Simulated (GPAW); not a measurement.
# LiF (Griceite): optical spectrum from first principles

Aim: the dielectric function of LiF (Griceite), and the optical constants that follow from it.

Main program and level: GPAW 26.7.0; DFT, PBE, plane-wave PAW (GPAW data sets), scalar-relativistic, RPA, optical limit.

## Step 1: The starting structure

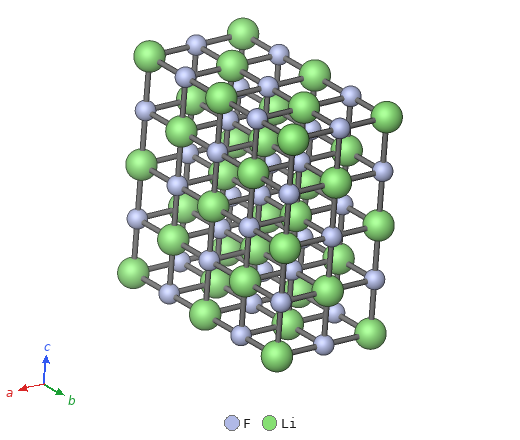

The cell as given, from a free direction (fluorine light blue, lithium green). 1×2×2 cells are drawn. This picture shows the conventional cell, with its axes. Some periodic images of atoms are drawn too.

Coordinates:

```cif
data_structure
_symmetry_space_group_name_H-M 'Fm-3m'
_symmetry_Int_Tables_number 225
_cell_length_a 4.0280
_cell_length_b 4.0280
_cell_length_c 4.0280
_cell_angle_alpha 90.000
_cell_angle_beta 90.000
_cell_angle_gamma 90.000
_cell_volume 65.35
loop_
_atom_site_label
_atom_site_type_symbol
_atom_site_symmetry_multiplicity
_atom_site_Wyckoff_symbol
_atom_site_fract_x
_atom_site_fract_y
_atom_site_fract_z
_atom_site_occupancy
F1 F 4 b 0.50000 0.00000 0.00000 1
Li1 Li 4 a 0.00000 0.00000 0.00000 1
```

## Step 2: Dielectric function, RPA

Transitions between filled and empty bands, summed over the zone, give the optical response, so mesh, band count and broadening shape it.

The induced potential is part of this response.

df.py

```python
from gpaw.response.df import DielectricFunction

df = DielectricFunction('full.gpw', frequencies={'type': 'nonlinear', 'domega0': 0.03, 'omega2': 8},
                        ecut=50,
                        eta=0.15,
                        nbands=15,
                        txt='df.txt')
for direction in ['x', 'z']:
    df.get_dielectric_function(xc='RPA', direction=direction, filename=f'df_{direction}.csv')
```

Started as:

```console
> OMP_NUM_THREADS=1 python df.py
```

Numbers of over 12 decimals in the logs are rounded to 6 here.

What it wrote:

```text
Using integrator: PointIntegrator
NonLinearFrequencyDescriptor(from 0.000 to 66.562 eV, 500 points)
Nonperiodic BCs:  [False False False]
Using integrator: PointIntegrator
NonLinearFrequencyDescriptor(from 0.000 to 66.562 eV, 500 points)
Nonperiodic BCs:  [False False False]

Calculating chi0 body with:
    Ground state adapter containing:
    Number of spins: 1
    Number of kpoints: 3375
    Number of irreducible kpoints: 120
    Number of completely occupied states: 4
    Number of partially occupied states: 4

    Linear response parametrization:
    q_c: [0.0, 0.0, 0.0]
    Number of frequency points: 500
    Planewave cutoff: 50.0
    Number of bands: 15
    Number of planewaves: 15
    Broadening (eta): 0.15

Integrating chi0 body.

Symmetries of q_c:
    Direct symmetries (Uq -> q): 48
    Indirect symmetries (TUq -> q): 0
In total 48 allowed symmetries.

120 groups of equivalent kpoints. 96.444444% reduction.

Integral kind: spectral function

Calculating chi0 optical extensions with:
    Ground state adapter containing:
    Number of spins: 1
    Number of kpoints: 3375
    Number of irreducible kpoints: 120
    Number of completely occupied states: 4
    Number of partially occupied states: 4

    Linear response parametrization:
    Number of frequency points: 500
    Planewave cutoff: 50.0
    Number of bands: 15
    Number of planewaves: 15
    Broadening (eta): 0.15
Integrating chi0 head and wings.

Symmetries of q_c:
    Direct symmetries (Uq -> q): 48
    Indirect symmetries (TUq -> q): 0
In total 48 allowed symmetries.

120 groups of equivalent kpoints. 96.444444% reduction.

Integral kind: spectral function wings
```

Wall time 3.1 s (1 thread of Intel Xeon Platinum 8375C at 2.90GHz (Ice Lake), shared host); peak memory 0.18 GiB.

This step gave:

- electronic dielectric constant ε∞, mean over x, y and z (by symmetry where fewer were run): 1.928
- main peak of Im epsilon, first axis: 11.26 eV

The Im ε, E ∥ x or z has structure finer than the step of the table below, so its rows give means over 1 eV, whole bins alone (the curve runs from 0 to 14.0 eV). Peaks (eV: height): 11.3: 2.37.

Values under the direct gap are tails of Lorentzian lines. Table of Im ε, E ∥ x or z by photon energy; means over each step:

```tsv
photon energy (eV)	Im ε, E ∥ x or z
1	0.00129
2	0.00269
3	0.00431
4	0.00638
5	0.00922
6	0.0136
7	0.0215
8	0.0408
9	0.228
10	0.858
11	1.93
12	1.94
13	1.38
```

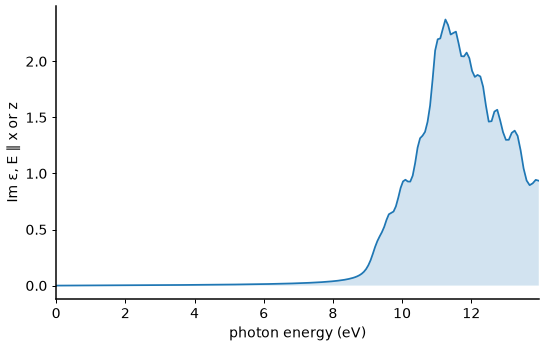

Im ε, E ∥ x or z against photon energy.

The Re ε, E ∥ x or z by photon energy:

```tsv
photon energy (eV)	Re ε, E ∥ x or z
0	1.93
1	1.93
2	1.94
3	1.97
4	2.00
5	2.05
6	2.13
7	2.24
8	2.43
9	2.87
10	3.07
11	2.96
12	1.46
13	1.15
```

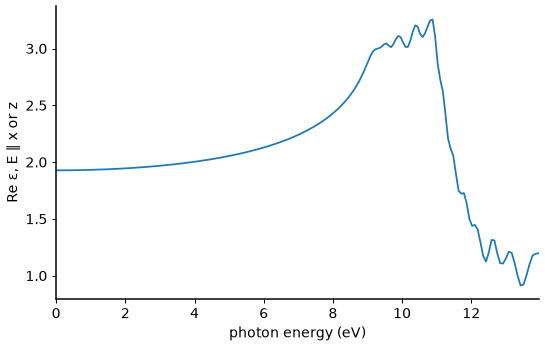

Re ε, E ∥ x or z, plotted against photon energy.

Reflectivity at normal incidence, E ∥ x or z against photon energy; read off at these points:

```tsv
photon energy (eV)	reflectivity at normal incidence, E ∥ x or z (%)
0.00	2.64
0.50	2.65
1.00	2.66
1.50	2.68
2.00	2.72
2.50	2.76
3.00	2.81
3.50	2.88
4.00	2.96
4.50	3.05
5.00	3.17
5.50	3.31
6.00	3.48
6.50	3.70
7.00	3.96
7.50	4.30
8.00	4.77
8.50	5.46
9.00	6.70
9.50	7.74
10.00	8.53
10.50	9.76
11.00	12.3
11.25	12.6
11.50	11.8
12.00	10.3
12.50	7.58
12.75	8.29
13.00	6.48
13.34	7.19
13.50	5.48
```

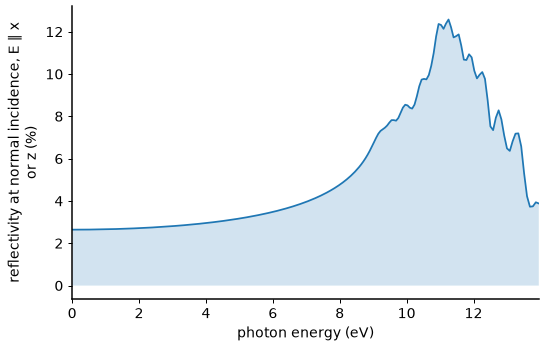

Reflectivity at normal incidence, E ∥ x or z against photon energy.

Table of refractive index n and extinction k by photon energy:

```tsv
photon energy (eV)	n	k
0	1.39	0
1	1.39	4.6e-4
2	1.39	9.6e-4
3	1.40	0.00153
4	1.42	0.00224
5	1.43	0.00320
6	1.46	0.00462
7	1.50	0.00705
8	1.56	0.0125
9	1.70	0.0497
10	1.77	0.256
11	1.82	0.593
12	1.39	0.698
13	1.20	0.541
```

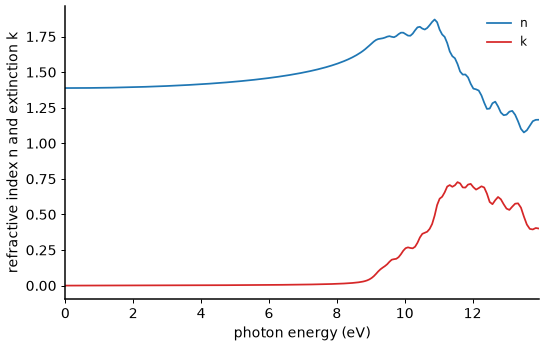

Refractive index n and extinction k, plotted against photon energy.

The Im ε, E ∥ x or z has structure finer than the step of the table below, so its rows give means over 1 eV, whole bins alone (the curve runs from 0 to 14.0 eV). Peaks (eV: height): without local fields 11.3: 2.43; with local fields 11.3: 2.37.

Values under the direct gap are tails of Lorentzian lines. The Im ε, E ∥ x or z by photon energy; means over each step:

```tsv
photon energy (eV)	without local fields	with local fields
1	0.00138	0.00129
2	0.00286	0.00269
3	0.00459	0.00431
4	0.00676	0.00638
5	0.00975	0.00922
6	0.0143	0.0136
7	0.0224	0.0215
8	0.0420	0.0408
9	0.227	0.228
10	0.853	0.858
11	1.96	1.93
12	2.01	1.94
13	1.46	1.38
```

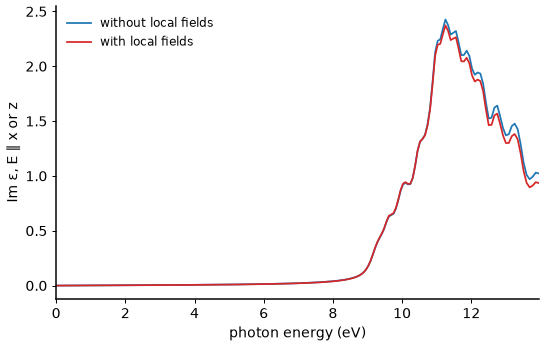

Im ε, E ∥ x or z, plotted against photon energy.

Optical constants at common wavelengths, from n + ik = √ε:

```tsv
wavelength (nm)	n	k	R (%)	1/α
1550	1.39	0.000	2.7	334 µm
633	1.39	0.001	2.7	54 µm
532	1.40	0.001	2.7	37 µm
450	1.40	0.001	2.8	26 µm
405	1.40	0.002	2.8	21 µm
248	1.43	0.003	3.2	6.2 µm
193	1.47	0.005	3.7	2.8 µm
```

Below the direct gap, k and the depth come from the tails of the Lorentzian lines, not from transitions.

## Step 3: Outcome

| Property | Result |
| --- | --- |
| electronic dielectric constant ε∞, mean over x, y and z (by symmetry where fewer were run) (RPA) | 1.93 |
| main peak of Im epsilon, first axis | 11.3 eV |

What this shows: At this level (PBE, RPA) LiF has ε∞ = 1.93 and n = 1.39 at 1550 nm, and Im ε peaks at 11.3 eV. Local fields change the static value along x from 1.99 to 1.93 (-3 %). Distinct maxima of Im ε, read by a parabola through the highest points, lie at 11.26 eV (2.4) and 12.72 eV (1.6). Excitons and phonon-assisted transitions are missing; PBE gaps are as a rule too small, which pulls the onset down and ε∞ up. The sum runs over mesh points, so small or evenly spaced maxima can still be ripples of the mesh. In this version of GPAW the matrix elements of the optical limit are incomplete, which can lower ε − 1 by up to a tenth where first-row anions or d states rule, and shift it by more in d metals.

[Machine, clock and banner lines and Python warnings are left out of the logs.]

[Logs are printed without paths, hosts, clocks, repeated set-up lines and the standing remarks that a program may print on its own settings, such as how far it seeks lower states.]

[Hosts, paths, dates, database ids (printed as entryN), source tags and the programs' standing remarks are cut or masked in the printed files.]
